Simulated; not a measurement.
**V_Si in Si3N4 (P6_3/m), charge 0**

One charge state (0) of a vacancy in Si3N4 (P6_3/m), run in a cell of 126 host atoms with 1 Si taken out.

Calculated with an electronic-structure code; plane-wave PAW DFT, PBEsol and r2SCAN; relaxation and single points of a defect supercell.

### 1. The starting structure

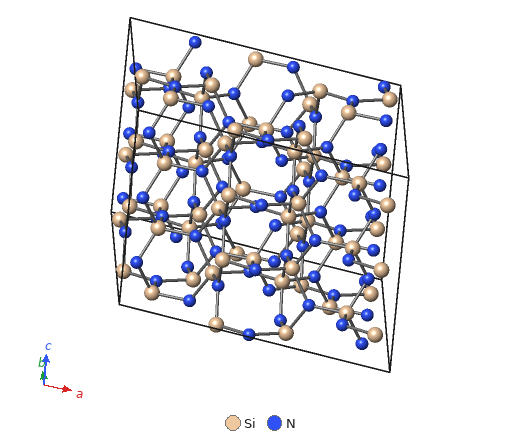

Start, viewed slightly off an axis; silicon light orange, nitrogen blue. Some periodic images of atoms are drawn too.

The cell holds 125 atoms: 53 Si and 72 N. Cell: a = 13.206 Å, b = 13.206 Å, c = 8.731 Å, α = 90.0°, β = 90.0°, γ = 120.0°. It derives from Si3N4 (space group P6_3/m). Nearest the centre at fractional (0.353, 0.473, 0.583): N61 at 1.73 Å, N112 at 1.74 Å, N70 at 1.74 Å, N66 at 1.74 Å, Si85 at 2.91 Å, Si2 at 2.91 Å, Si55 at 3.00 Å, Si51 at 3.00 Å.

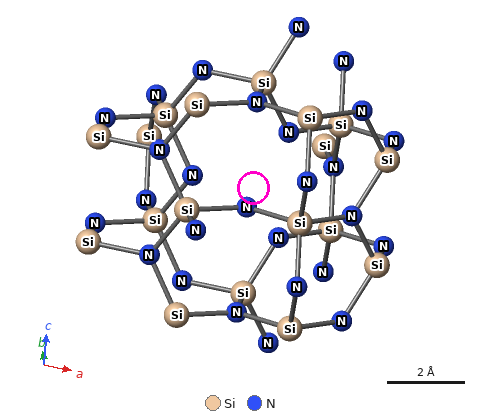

The atoms within 5 Å of the centre. A ring marks the centre wherever it is empty.

Screening for the image-charge correction: ε∞ = (4.29, 4.29, 4.37), ε0 = (8.29, 8.29, 8.25), from a response run on this crystal (DFPT, PBEsol) at that run's own cell.

The cell's shortest repeat is 8.7 Å.

The run is spin-polarised, with the moment locked to 2 μB.

### 2. Geometry, PBEsol

Each atom starts 0.05 Å or so off its site in a random direction: a symmetric start keeps its symmetry, and would miss off-centre moves and Jahn–Teller distortions. Forces are taken at one point at (¼, ¼, ¼). The moment is locked at 2 μB to get this spin state; other moments, where tried, are runs of their own.

File q0_M2.relax/input.yaml:

```yaml
crystal:
  lattice:
    - [11.43668588, 6.60297367, 0.0]
    - [-11.43668588, 6.60297367, 0.0]
    - [0.0, 0.0, 8.73076733]
  atoms:
    - { symbol: Si, position: [0.01950046, 0.80655545, 0.25] }
    - { symbol: Si, position: [0.3528338, 0.47322211, 0.25] }
    - { symbol: Si, position: [0.68616713, 0.13988878, 0.25] }
    - { symbol: Si, position: [0.21294502, 0.01950046, 0.08333333] }
    - { symbol: Si, position: [0.54627835, 0.68616713, 0.08333333] }
    - { symbol: Si, position: [0.87961168, 0.3528338, 0.08333333] }
    - { symbol: Si, position: [0.13988878, 0.45372165, 0.08333333] }
    - { symbol: Si, position: [0.47322211, 0.12038832, 0.08333333] }
    - { symbol: Si, position: [0.80655545, 0.78705498, 0.08333333] }
    - { symbol: Si, position: [0.19344455, 0.21294502, 0.25] }
    - { symbol: Si, position: [0.52677789, 0.87961168, 0.25] }
    - { symbol: Si, position: [0.86011122, 0.54627835, 0.25] }
    - { symbol: Si, position: [0.12038832, 0.6471662, 0.25] }
    - { symbol: Si, position: [0.45372165, 0.31383287, 0.25] }
    - { symbol: Si, position: [0.78705498, 0.98049954, 0.25] }
    - { symbol: Si, position: [0.31383287, 0.86011122, 0.08333333] }
    - { symbol: Si, position: [0.6471662, 0.52677789, 0.08333333] }
    - { symbol: Si, position: [0.98049954, 0.19344455, 0.08333333] }
    - { symbol: "N", position: [0.0, 0.66666667, 0.25] }
    - { symbol: "N", position: [0.33333333, 0.33333333, 0.25] }
    - { symbol: "N", position: [0.66666667, 0.0, 0.25] }
    - { symbol: "N", position: [0.0, 0.33333333, 0.08333333] }
    - { symbol: "N", position: [0.33333333, 0.0, 0.08333333] }
    - { symbol: "N", position: [0.66666667, 0.66666667, 0.08333333] }
    - { symbol: "N", position: [0.21345843, 0.45653274, 0.25] }
    - { symbol: "N", position: [0.54679176, 0.12319941, 0.25] }
    - { symbol: "N", position: [0.8801251, 0.78986608, 0.25] }
    - { symbol: "N", position: [0.09025902, 0.8801251, 0.08333333] }
    - { symbol: "N", position: [0.42359235, 0.54679176, 0.08333333] }
    - { symbol: "N", position: [0.75692569, 0.21345843, 0.08333333] }
    - { symbol: "N", position: [0.12319941, 0.57640765, 0.08333333] }
    - { symbol: "N", position: [0.45653274, 0.24307431, 0.08333333] }
    - { symbol: "N", position: [0.78986608, 0.90974098, 0.08333333] }
    - { symbol: "N", position: [0.21013392, 0.09025902, 0.25] }
    - { symbol: "N", position: [0.54346726, 0.75692569, 0.25] }
    - { symbol: "N", position: [0.87680059, 0.42359235, 0.25] }
    - { symbol: "N", position: [0.1198749, 0.21013392, 0.08333333] }
    - { symbol: "N", position: [0.45320824, 0.87680059, 0.08333333] }
    - { symbol: "N", position: [0.78654157, 0.54346726, 0.08333333] }
    - { symbol: "N", position: [0.24307431, 0.78654157, 0.25] }
    - { symbol: "N", position: [0.57640765, 0.45320824, 0.25] }
    - { symbol: "N", position: [0.90974098, 0.1198749, 0.25] }
    - { symbol: Si, position: [0.01950046, 0.80655545, 0.58333333] }
    - { symbol: Si, position: [0.68616713, 0.13988878, 0.58333333] }
    - { symbol: Si, position: [0.21294502, 0.01950046, 0.41666667] }
    - { symbol: Si, position: [0.54627835, 0.68616713, 0.41666667] }
    - { symbol: Si, position: [0.87961168, 0.3528338, 0.41666667] }
    - { symbol: Si, position: [0.13988878, 0.45372165, 0.41666667] }
    - { symbol: Si, position: [0.47322211, 0.12038832, 0.41666667] }
    - { symbol: Si, position: [0.80655545, 0.78705498, 0.41666667] }
    - { symbol: Si, position: [0.19344455, 0.21294502, 0.58333333] }
    - { symbol: Si, position: [0.52677789, 0.87961168, 0.58333333] }
    - { symbol: Si, position: [0.86011122, 0.54627835, 0.58333333] }
    - { symbol: Si, position: [0.12038832, 0.6471662, 0.58333333] }
    - { symbol: Si, position: [0.45372165, 0.31383287, 0.58333333] }
    - { symbol: Si, position: [0.78705498, 0.98049954, 0.58333333] }
    - { symbol: Si, position: [0.31383287, 0.86011122, 0.41666667] }
    - { symbol: Si, position: [0.6471662, 0.52677789, 0.41666667] }
    - { symbol: Si, position: [0.98049954, 0.19344455, 0.41666667] }
    - { symbol: "N", position: [0.0, 0.66666667, 0.58333333] }
    - { symbol: "N", position: [0.33333333, 0.33333333, 0.58333333] }
    - { symbol: "N", position: [0.66666667, 0.0, 0.58333333] }
    - { symbol: "N", position: [0.0, 0.33333333, 0.41666667] }
    - { symbol: "N", position: [0.33333333, 0.0, 0.41666667] }
    - { symbol: "N", position: [0.66666667, 0.66666667, 0.41666667] }
    - { symbol: "N", position: [0.21345843, 0.45653274, 0.58333333] }
    - { symbol: "N", position: [0.54679176, 0.12319941, 0.58333333] }
    - { symbol: "N", position: [0.8801251, 0.78986608, 0.58333333] }
    - { symbol: "N", position: [0.09025902, 0.8801251, 0.41666667] }
    - { symbol: "N", position: [0.42359235, 0.54679176, 0.41666667] }
    - { symbol: "N", position: [0.75692569, 0.21345843, 0.41666667] }
    - { symbol: "N", position: [0.12319941, 0.57640765, 0.41666667] }
    - { symbol: "N", position: [0.45653274, 0.24307431, 0.41666667] }
    - { symbol: "N", position: [0.78986608, 0.90974098, 0.41666667] }
    - { symbol: "N", position: [0.21013392, 0.09025902, 0.58333333] }
    - { symbol: "N", position: [0.54346726, 0.75692569, 0.58333333] }
    - { symbol: "N", position: [0.87680059, 0.42359235, 0.58333333] }
    - { symbol: "N", position: [0.1198749, 0.21013392, 0.41666667] }
    - { symbol: "N", position: [0.45320824, 0.87680059, 0.41666667] }
    - { symbol: "N", position: [0.78654157, 0.54346726, 0.41666667] }
    - { symbol: "N", position: [0.24307431, 0.78654157, 0.58333333] }
    - { symbol: "N", position: [0.57640765, 0.45320824, 0.58333333] }
    - { symbol: "N", position: [0.90974098, 0.1198749, 0.58333333] }
    - { symbol: Si, position: [0.01950046, 0.80655545, 0.91666667] }
    - { symbol: Si, position: [0.3528338, 0.47322211, 0.91666667] }
    - { symbol: Si, position: [0.68616713, 0.13988878, 0.91666667] }
    - { symbol: Si, position: [0.21294502, 0.01950046, 0.75] }
    - { symbol: Si, position: [0.54627835, 0.68616713, 0.75] }
    - { symbol: Si, position: [0.87961168, 0.3528338, 0.75] }
    - { symbol: Si, position: [0.13988878, 0.45372165, 0.75] }
    - { symbol: Si, position: [0.47322211, 0.12038832, 0.75] }
    - { symbol: Si, position: [0.80655545, 0.78705498, 0.75] }
    - { symbol: Si, position: [0.19344455, 0.21294502, 0.91666667] }
    - { symbol: Si, position: [0.52677789, 0.87961168, 0.91666667] }
    - { symbol: Si, position: [0.86011122, 0.54627835, 0.91666667] }
    - { symbol: Si, position: [0.12038832, 0.6471662, 0.91666667] }
    - { symbol: Si, position: [0.45372165, 0.31383287, 0.91666667] }
    - { symbol: Si, position: [0.78705498, 0.98049954, 0.91666667] }
    - { symbol: Si, position: [0.31383287, 0.86011122, 0.75] }
    - { symbol: Si, position: [0.6471662, 0.52677789, 0.75] }
    - { symbol: Si, position: [0.98049954, 0.19344455, 0.75] }
    - { symbol: "N", position: [0.0, 0.66666667, 0.91666667] }
    - { symbol: "N", position: [0.33333333, 0.33333333, 0.91666667] }
    - { symbol: "N", position: [0.66666667, 0.0, 0.91666667] }
    - { symbol: "N", position: [0.0, 0.33333333, 0.75] }
    - { symbol: "N", position: [0.33333333, 0.0, 0.75] }
    - { symbol: "N", position: [0.66666667, 0.66666667, 0.75] }
    - { symbol: "N", position: [0.21345843, 0.45653274, 0.91666667] }
    - { symbol: "N", position: [0.54679176, 0.12319941, 0.91666667] }
    - { symbol: "N", position: [0.8801251, 0.78986608, 0.91666667] }
    - { symbol: "N", position: [0.09025902, 0.8801251, 0.75] }
    - { symbol: "N", position: [0.42359235, 0.54679176, 0.75] }
    - { symbol: "N", position: [0.75692569, 0.21345843, 0.75] }
    - { symbol: "N", position: [0.12319941, 0.57640765, 0.75] }
    - { symbol: "N", position: [0.45653274, 0.24307431, 0.75] }
    - { symbol: "N", position: [0.78986608, 0.90974098, 0.75] }
    - { symbol: "N", position: [0.21013392, 0.09025902, 0.91666667] }
    - { symbol: "N", position: [0.54346726, 0.75692569, 0.91666667] }
    - { symbol: "N", position: [0.87680059, 0.42359235, 0.91666667] }
    - { symbol: "N", position: [0.1198749, 0.21013392, 0.75] }
    - { symbol: "N", position: [0.45320824, 0.87680059, 0.75] }
    - { symbol: "N", position: [0.78654157, 0.54346726, 0.75] }
    - { symbol: "N", position: [0.24307431, 0.78654157, 0.91666667] }
    - { symbol: "N", position: [0.57640765, 0.45320824, 0.91666667] }
    - { symbol: "N", position: [0.90974098, 0.1198749, 0.91666667] }
  host:
    repeats: [1, 1, 3]
    atoms:
      - { symbol: Si, position: [0.01950046, 0.80655545, 0.75] }
      - { symbol: Si, position: [0.3528338, 0.47322211, 0.75] }
      # ... 40 more atoms of the perfect host
basis:
  ecutwfc: 420
  xc_grid: 2
hamiltonian:
  xc: pbesol
  pseudopotentials: { kind: paw, paw: { folder: soft_1 }, xc_functional: pbe }
kpoints:
  mp_grid: { grid: [1, 1, 1], shift: [0.25, 0.25, 0.25] }
magnetization:
  spin_polarized: true
  initial_magnetization: 2
  spin_locking: { lock_magnetization: hard }
scf:
  occupations: { method: fixed }
  max_iter: 100
output:
  forces: true
  charged_corrections:
    epsilon: [4.29, 4.29, 4.37]
    static_epsilon: [8.29, 8.29, 8.25]
    defect_position: [0.352834, 0.473222, 0.583333]
relax:
  f_tol: 0.02
  max_steps: 80
  random_displacement: { amplitude: 0.05, seed: 8741 }
checkpoint:
  write: "../q0_M2.relax.run"
  compress: false
  write_wavefunctions: true
  write_every: 100000
```

Command:

```
> dft run input.yaml --threads 4 --pin off --max-ram 15073MiB --backend cpu --events-out ev --progress --plain --runs-dir out
```

Numbers of over 12 decimals in the logs are rounded to 6 here.

The log of the run:

```text
[... repeated set-up lines and file paths are left out, and long positions are rounded to six places ...]
Engine: dft, aarch64-unknown-linux-gnu
Pseudopotentials: kind: paw
Pseudopotential: Si, paw, valence charge 4, recommended cutoff 420 eV (normal), soft_1/Si.paw
Pseudopotential: N, paw, valence charge 5, recommended cutoff 420 eV (normal), soft_1/N.paw
Functional definition: PBEsol
  exchange = pbesol_x
  correlation = pbesol_c
Crystal: 125 atoms, lattice volume = 1318.628 Å³
Basis set: ecut = 420 eV, 25805 PW (Γ), exchange–correlation on 180×180×120 points (8 copies of the dense FFT grid, shifted against one another)
Bands: 412, of which v1, the nominal top of the filled ones, is band 286 counted from 1 (285 counted from 0)
Symmetry: 1 space group operations
k-points: 1
Non-local potential: Si, projectors of the file, l = 0: 2, l = 1: 2, l = 2: 1
Non-local potential: N, projectors of the file, l = 0: 2, l = 1: 2, l = 2: 1
PAW form: soft (Blöchl's): semilocal exchange-correlation on the pseudo side does not see the compensation charge
PAW frozen core: Si, regenerated for the run's functional, and the local potential with it (the file was generated under x = pbe(κ = 0.804, μ = 0.219515), c = pbe(β = 0.066725))
PAW frozen core: N, regenerated for the run's functional, and the local potential with it (the file was generated under x = pbe(κ = 0.804, μ = 0.219515), c = pbe(β = 0.066725))
PAW one-centre angular grid: Si, 110 points (default); XC on 64 Gauss nodes
PAW one-centre angular grid: N, 110 points (default); XC on 64 Gauss nodes
Initial density: superposition of atomic densities (chi_scale 0.1, normalization cell, long waves kept (reshape's long-wave potential 0.21 eV rms))
Starting moments: Σ|m| = 2 μB on 125 of 125 sites
Initial wavefunctions: pseudopotential atomic-orbital guess
Functional: x = pbesol(κ = 0.804, μ = 0.123457), c = pbesol(β = 0.046)
SCF iter   1: F=—  HF=-60418.427482 eV  |F-HF|=—  |Δ(HF+E_count)|=         —  Δρ=7.46e-2 (↑7.37e-2 ↓7.46e-2)  dr2=3.06e2  dr2_m=7.68e-1  M=2.000 μB ∫|m|=2.055 μB  β_m=0.30  ethr=3.10e-3  ⟨swp⟩=6.0  Hψ=3264  notcnv=0  defer=244
preconditioner: auto → Resta (q_TF=auto, 2.374 Å⁻¹)  ε∞=3.6  [insulator: Δε(μ)=0.128 eV  Ē_g=15.268 eV  n_scr=282 (ndim 8)  ℏωp=24.5 eV  f_vac=0.010  ε∞_Penn≈3.6]
spin=Collinear: Resta preconditioning applied to the charge; magnetization (m = ρ↑ − ρ↓) channel mixes plain (no charge-response kernel on spin).
SCF iter   2: F=—  HF=-60349.080750 eV  |F-HF|=—  |Δ(HF+E_count)|=    6.93e1  Δρ=4.12e-2 (↑3.95e-2 ↓4.12e-2)  dr2=9.36e1  dr2_m=4.02e-1  M=2.000 μB ∫|m|=2.052 μB  β_m=0.41  ethr=3.10e-3  ⟨swp⟩=3.0  Hψ=1426  notcnv=0  defer=246
SCF iter   3: F=—  HF=-60337.472853 eV  |F-HF|=—  |Δ(HF+E_count)|=    1.16e1  Δρ=3.37e-2 (↑2.67e-2 ↓3.37e-2)  dr2=6.49e1  dr2_m=5.31e-1  M=2.000 μB ∫|m|=2.109 μB  β_m=0.35  ethr=3.10e-3  ⟨swp⟩=4.0  Hψ=1734  notcnv=0  defer=246
SCF iter   4: F=—  HF=-60327.782108 eV  |F-HF|=—  |Δ(HF+E_count)|=    9.69e0  Δρ=1.99e-2 (↑1.56e-2 ↓1.99e-2)  dr2=1.88e1  dr2_m=2.91e-1  M=2.000 μB ∫|m|=2.128 μB  β_m=0.68  ethr=3.10e-3  ⟨swp⟩=3.0  Hψ=1283  notcnv=0  defer=247
SCF iter   5: F=—  HF=-60329.966873 eV  |F-HF|=—  |Δ(HF+E_count)|=    2.18e0  Δρ=2.48e-2 (↑1.42e-2 ↓2.48e-2)  dr2=3.30e1  dr2_m=6.12e-1  M=2.000 μB ∫|m|=2.245 μB  β_m=0.52  ethr=3.10e-3  ⟨swp⟩=3.0  Hψ=1282  notcnv=0  defer=245
SCF iter   6: F=—  HF=-60327.924771 eV  |F-HF|=—  |Δ(HF+E_count)|=    2.04e0  Δρ=2.12e-2 (↑1.30e-2 ↓2.12e-2)  dr2=3.03e1  dr2_m=5.39e-1  M=2.000 μB ∫|m|=2.184 μB  β_m=0.44  ethr=3.10e-3  ⟨swp⟩=2.5  Hψ=1277  notcnv=0  defer=246
SCF iter   7: F=—  HF=-60326.715700 eV  |F-HF|=—  |Δ(HF+E_count)|=    1.21e0  Δρ=1.74e-2 (↑1.05e-2 ↓1.74e-2)  dr2=2.00e1  dr2_m=3.14e-1  M=2.000 μB ∫|m|=2.160 μB  β_m=0.38  ethr=3.10e-3  ⟨swp⟩=2.0  Hψ=847  notcnv=0  defer=246
[...]
relax step   6: F+E_penalty+E_count = -60330.71602918 eV  Δ(F+E_penalty+E_count) = -6.703e-3 eV  max|allowed force component| = 9.563e-2 eV/Å  Δτ_max = 0.0205 Å  (13 SCF iters, dr2 threshold 1.55e-6 eV, accepted)
relax step   8: F+E_penalty+E_count = -60330.72223679 eV  Δ(F+E_penalty+E_count) = -6.208e-3 eV  max|allowed force component| = 3.487e-2 eV/Å  Δτ_max = 0.0496 Å  (16 SCF iters, accepted)
relax step   9: F+E_penalty+E_count = -60330.72296523 eV  Δ(F+E_penalty+E_count) = -7.284e-4 eV  max|allowed force component| = 1.822e-2 eV/Å  Δτ_max = 0.0155 Å  (13 SCF iters, accepted)
NSCF: frozen V_eff on 1 k-points
[...]
SCF converged after 13 iterations
Stability checked in part: among states of this total moment the steps that led to this state did not find it unstable. No probe was made; neither looks for a lower state of another moment (fixed_total_moment; see scf.lower_state_search)
Magnetization: 2.0000 μB (287.0000 up, 285.0000 down)
Absolute magnetization: 3.5811 μB (∫|ρ↑−ρ↓|, with the PAW one-centre terms)
Spin contamination: 0.8707 ħ² per cell (⟨S²⟩ above its minimum at these occupations)
Per-site moments (μB) at R_I (Å): [(0.000123203, 0.714521), (0.00108879, 0.695252), (3.113116225587805e-5, 0.713938), [... 122 left out ...]
Free energy (F): -60330.722965 eV
Harris-Foulkes:  -60330.722965 eV  (|F-HF|=1.91e-8)
Internal energy: -60330.722965 eV  (E = F + TS)
E sigma→0 (E₀):  -60330.722965 eV
Fermi energy:    7.778637 (↑ 7.688102, ↓ 7.778637) eV
--- Per-component energies (eV) ---
  E_band       = 383.728878
  E_kinetic    = 11883.857228
  E_local      = -18387.531282  (includes V_loc(G=0)·N_el)
  E_nonlocal   = 3656.541625
  E_hartree    = 6447.853977
  E_xc         = -7308.917216
  E_vxc        = -8071.415567  (∫ρ·V_xc dr)
  E_paw        = -35294.670038  (= ΣΔE_a)
  E_vpaw       = -1593.494768  (= ΣTr[D̂ρ^β])
  E_aug_tail   = 0.064356  (compensation charges beyond the density's cutoff)
  E_ewald      = -21331.617447
  E_core_change = 3.695832  (= ΣΔE_core)
  E_smearing   = -0.000000  (= −TS)
  E_closure    = 0.000000  (closes the sum)
  Σ components = -60330.722965   (vs F -60330.722965, Δ=0.00e0)
--- Forces (eV/Å), atoms counted from 1 ---
  atom   1  Si    -0.00139173    -0.00125939     0.00206313
  atom   2  Si    -0.00661103    -0.00329996     0.00605999
  [... 43 atoms left out ...]
  atom  46  Si    -0.00022046     0.00728153     0.01364779
  [... 4 atoms left out ...]
  atom  51  Si     0.00932602    -0.01546286    -0.00669877
  [... 3 atoms left out ...]
  atom  55  Si     0.00656248    -0.00577733    -0.01131252
  [... 5 atoms left out ...]
  atom  61  N     -0.00561679     0.01271686     0.01446912
  [... 4 atoms left out ...]
  atom  66  N     -0.01076951     0.01822012    -0.00726982
  [... 3 atoms left out ...]
  atom  70  N     -0.00849348    -0.00709857    -0.01217674
  [... 14 atoms left out ...]
  atom  85  Si    -0.01139862    -0.00442075     0.00727030
  [... 2 atoms left out ...]
  atom  88  Si    -0.00744398     0.00584627    -0.00744186
  [... 23 atoms left out ...]
  atom 112  N     -0.00378349     0.00647240    -0.00074297
  [... 13 atoms left out ...]
  max |Σ_I F_I| component: 5.55e-5 eV/Å
--- Band table (eV) ---
  k-point 0 ↑: bands = ["-10.0365", "-9.8956", "-9.7956", "-9.4009", [... 404 left out ...] "16.9558", "16.9919", "17.0221", "17.0460"]
  k-point 0 ↓: bands = ["-10.0270", "-9.8887", "-9.7804", "-9.3914", [... 404 left out ...] "16.9694", "17.0023", "17.0313", "17.0568"]
--- Relaxed structure (9 steps of the walk, 7 accepted, 0 SCFs on fresh bases) ---
  F+E_penalty+E_count = -60330.72296523 eV   max|allowed force component| = 1.822e-2 eV/Å
  atoms:
    - { symbol: Si, position: [0.019729, 0.806620, 0.249449] }
    - { symbol: Si, position: [0.352975, 0.473153, 0.251355] }
    [... 43 atoms left out ...]
    - { symbol: Si, position: [0.546685, 0.684867, 0.413150] }
    [... 4 atoms left out ...]
    - { symbol: Si, position: [0.191640, 0.214829, 0.585115] }
    [... 3 atoms left out ...]
    - { symbol: Si, position: [0.458560, 0.316838, 0.583416] }
    [... 5 atoms left out ...]
    - { symbol: N, position: [0.334284, 0.328145, 0.597118] }
    [... 4 atoms left out ...]
    - { symbol: N, position: [0.199929, 0.440233, 0.584034] }
    [... 3 atoms left out ...]
    - { symbol: N, position: [0.429656, 0.547603, 0.406902] }
    [... 14 atoms left out ...]
    - { symbol: Si, position: [0.350301, 0.471320, 0.910688] }
    [... 2 atoms left out ...]
    - { symbol: Si, position: [0.543255, 0.682528, 0.745394] }
    [... 23 atoms left out ...]
    - { symbol: N, position: [0.423595, 0.547723, 0.755425] }
    [... 13 atoms left out ...]
```

Run time: 14 min. Hardware: 4 threads of Arm Neoverse V2, shared host; peak memory 5.5 GiB.

[end of part 1 of 2]

[Logs are printed without paths, hosts, clocks, repeated set-up lines and the standing remarks that a program may print on its own settings, such as how far it seeks lower states.]

[Hosts, paths, dates, database ids (printed as entryN), source tags and the programs' standing remarks are cut or masked in the printed files.]

[A defect's name tells the site on which it was built; relaxed atoms can leave that site.]

[For some hosts the program warned that the k-mesh of the response run may be too coarse for force constants and the static dielectric constant; such warnings are not shown here.]
